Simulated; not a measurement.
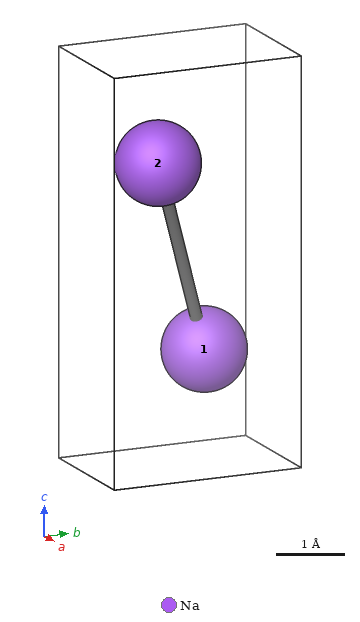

**Figure 1.** The structure (ball-and-stick view of the cell of the calculation, seen slightly off an axis; atoms are numbered from 1 in the order of the input).

## Field-gradient calculation, with input and output: Na

- system: Na (P-1, 2 atoms in the cell)
- method: DFT, PBE, PAW with the program's default frozen-core files, scalar-relativistic, no spin polarisation

The structure derives from an entry of the Crystallography Open Database. It belongs to a series of runs on one base structure; here: atom 1 (Na) moved by [0.028868, 0.028868, 0.028868] Å, PAW files. Figures and captions count atoms from 1; the log counts them from 0 in places.

Output
```
Engine: dft, x86_64-unknown-linux-gnu
Pseudopotentials: kind: paw
Pseudopotential: Na, paw, valence charge 9, recommended cutoff 420 eV (normal), Na.paw
Functional definition: PBE
  parameter kappa = 0.804
  parameter beta = 0.06672455060314922
  exchange = pbe_x(kappa = kappa, mu = beta*pi^2/3)
  correlation = pbe_c(beta = beta)
Crystal: 2 atoms, lattice volume = 75.627 Å³
Basis set: ecut = 420 eV, 1473 PW (Γ), exchange–correlation on 54×54×90 points (8 copies of the dense FFT grid, shifted against one another)
Bands: 13, of which v1, the nominal top of the filled ones, is band 9 counted from 1 (8 counted from 0)
Symmetry: 2 space group operations
Space group: P-1 (ITA 2), of the structure as read, at distance tolerance 4.2e-5 Å
k-points: 592 of 1183
Non-local potential: Na, projectors of the file, l = 0: 3, l = 1: 2, l = 2: 1
PAW form: soft (Blöchl's): semilocal exchange-correlation on the pseudo side does not see the compensation charge
PAW one-centre angular grid: Na, 110 points (default); XC on 64 Gauss nodes
Initial density: superposition of atomic densities (neutral atoms: chi_scale 0, normalization atom), corrected by the library's trained network
Initial wavefunctions: pseudopotential atomic-orbital guess
Functional: x = pbe(κ = 0.804, μ = 0.2195149727645171), c = pbe(β = 0.06672455060314922)
SCF iter   1: F=—  HF=-2972.835244 eV  |F-HF|=—  |Δ(HF+E_count)|=         —  Δρ=5.49e-4  dr2=1.26e-4  ethr=1.77e-3  ⟨swp⟩=4.1  Hψ=39059  notcnv=0
preconditioner: auto → Kerker (q_TF=auto, 2.148 Å⁻¹)  [metal: Δε(μ)=0.073 eV  Ē_g=4.762 eV  σ=0.050 eV  W_gap=0.34  n_scr=10 (ndim 8)  ℏωp=6.0 eV  f_vac=0.000  D(μ)=0.91/eV (n_scr^D=2)]
SCF iter   2: F=—  HF=-2972.834668 eV  |F-HF|=—  |Δ(HF+E_count)|=   5.76e-4  Δρ=2.21e-4  dr2=3.76e-5  ethr=7.02e-7  ⟨swp⟩=2.0  Hψ=17525  notcnv=0
SCF iter   3: F=—  HF=-2972.834726 eV  |F-HF|=—  |Δ(HF+E_count)|=   5.75e-5  Δρ=1.26e-4  dr2=1.73e-5  ethr=2.09e-7  ⟨swp⟩=2.0  Hψ=11840  notcnv=0
SCF iter   4: F=—  HF=-2972.834746 eV  |F-HF|=—  |Δ(HF+E_count)|=   2.01e-5  Δρ=5.10e-5  dr2=1.97e-6  ethr=9.63e-8  ⟨swp⟩=2.8  Hψ=11915  notcnv=0
iter 5 did not close the SCF: its close was put off for the readings that it lacked (scf_convergence_deferred on its scf_iter line)
SCF iter   5: F=-2972.834746 eV  HF=-2972.834746 eV  |F-HF|=8.66e-8  |Δ(HF+E_count)|=   4.95e-7  Δρ=1.49e-5  dr2=9.05e-8  ethr=1.09e-8  ⟨swp⟩=2.0  Hψ=11840  notcnv=0
SCF iter   6: F=-2972.834746 eV  HF=-2972.834746 eV  |F-HF|=5.12e-9  |Δ(HF+E_count)|=   3.31e-8  Δρ=4.91e-6  dr2=1.32e-8  ethr=5.03e-10  ⟨swp⟩=2.5  Hψ=28618  notcnv=0
SCF 1 converged in 6 iterations: F = -2972.834746 eV  dr2 = 1.32e-8
  greatest PAW one-centre occupation: 0.999 electrons in one spin orbital (limit 2), on the Na atom at site 1 (counted from 0), in its partial waves of l = 0
SCF converged after 6 iterations
Free energy (F): -2972.834746 eV
Harris-Foulkes:  -2972.834746 eV  (|F-HF|=5.12e-9)
Internal energy: -2972.826871 eV  (E = F + TS)
E sigma→0 (E₀):  -2972.830809 eV
Entropy (-TS):   -0.007875 eV (-3.938 meV/atom)
Fermi energy:    1.648899 eV
--- Per-component energies (eV) ---
  E_band       = -483.859739
  E_kinetic    = 240.247168
  E_local      = -2897.493708  (includes V_loc(G=0)·N_el)
  E_nonlocal   = 230.189683
  E_hartree    = 1060.759101
  E_xc         = -76.645063
  E_vxc        = -98.476479  (∫ρ·V_xc dr)
  E_paw        = -526.328947  (= ΣΔE_a)
  E_vpaw       = -79.847456  (= ΣTr[D̂ρ^β])
  E_aug_tail   = -0.000061  (compensation charges beyond the density's cutoff)
  E_ewald      = -1003.555045
  E_smearing   = -0.007875  (= −TS)
  E_closure    = -0.000000  (closes the sum)
  Σ components = -2972.834746   (vs F -2972.834746, Δ=0.00e0)
--- Forces (eV/Å), atoms counted from 1 ---
  atom   1  Na    -0.00338386    -0.00356173    -0.01934468
  atom   2  Na     0.00338386     0.00356173     0.01934468
  max |Σ_I F_I| component: 0.00e0 eV/Å
--- Stress (GPa, compression-positive) ---
       -0.208696      -0.021371       0.001043
       -0.021371      -0.166575       0.001098
        0.001043       0.001098      -0.064693
  P = ⅓ Tr σ = -0.1467 GPa (-1.467 kbar)
--- PAW observables at the nuclei: V_zz in 10²¹ V/m², potentials from the cell's mean, atoms counted from 1 ---
  atom   1  Na V_zz =    -0.023345   η = 0.2111   by run symmetry: allowed
            electrostatic potential = -971.424417 V   contact ρ = 5906.779240 e/Å³
  atom   2  Na V_zz =    -0.023345   η = 0.2111   by run symmetry: allowed
            electrostatic potential = -971.424417 V   contact ρ = 5906.779240 e/Å³
--- Band table (eV; the first three rows and the last of 592) ---
  k-point 0: bands = ["-51.3505", "-51.3489", "-23.2881", "-23.2610", "-23.2602", "-23.2561", "-23.2560", "-23.2555", "-1.5789", "2.2048", "2.5939", "11.5188", "11.5370"]
  k-point 1: bands = ["-51.3505", "-51.3490", "-23.2865", "-23.2607", "-23.2600", "-23.2571", "-23.2563", "-23.2562", "-1.4952", "1.3503", "3.5911", "11.2531", "11.5831"]
  k-point 2: bands = ["-51.3502", "-51.3492", "-23.2820", "-23.2617", "-23.2601", "-23.2594", "-23.2570", "-23.2567", "-1.2452", "0.4739", "4.8956", "9.5873", "11.7668"]
  k-point 591: bands = ["-51.3490", "-51.3484", "-23.2844", "-23.2798", "-23.2734", "-23.2682", "-23.2623", "-23.2612", "1.1128", "3.1619", "3.9195", "5.8715", "6.0554"]
```

This output came from the following input.

Input file
```yaml
crystal:
  lattice:
    - [3.7670009976, 0.0, 0.0]
    - [-1.8835004988, 3.26231856, 0.0]
    - [0.0, 0.0, 6.154]
  atoms:
    - { symbol: Na, position: [0.3454211845, 0.6755155879, 0.2546909327] }
    - { symbol: Na, position: [0.6666666667, 0.3333333333, 0.75] }
kpoints:
  mp_grid: { grid: [13, 13, 7] }
scf:
  occupations: { method: fermi_dirac, width: 0.05 }
hamiltonian:
  xc: pbe
  pseudopotentials: { kind: paw }
output:
  forces: true
  stress: true
  eigenvalues: true
  efg: { contact_densities: true }
```

Summary

```csv
quantity,value
outcome,converged
space group (tolerance 0.01 Å),P-1 (2)
electrons treated,18
free energy,−2972.8347 eV
Fermi energy,1.649 eV
pressure,−0.15 GPa
field gradient V_zz (10²¹ V/m²),"Na −0.0233, Na −0.0233"
largest force (length of the vector),0.020 eV/Å
hardware,"1 thread of an x86-64 CPU, shared host"
wall time,19 s
peak memory,0.76 GiB
```
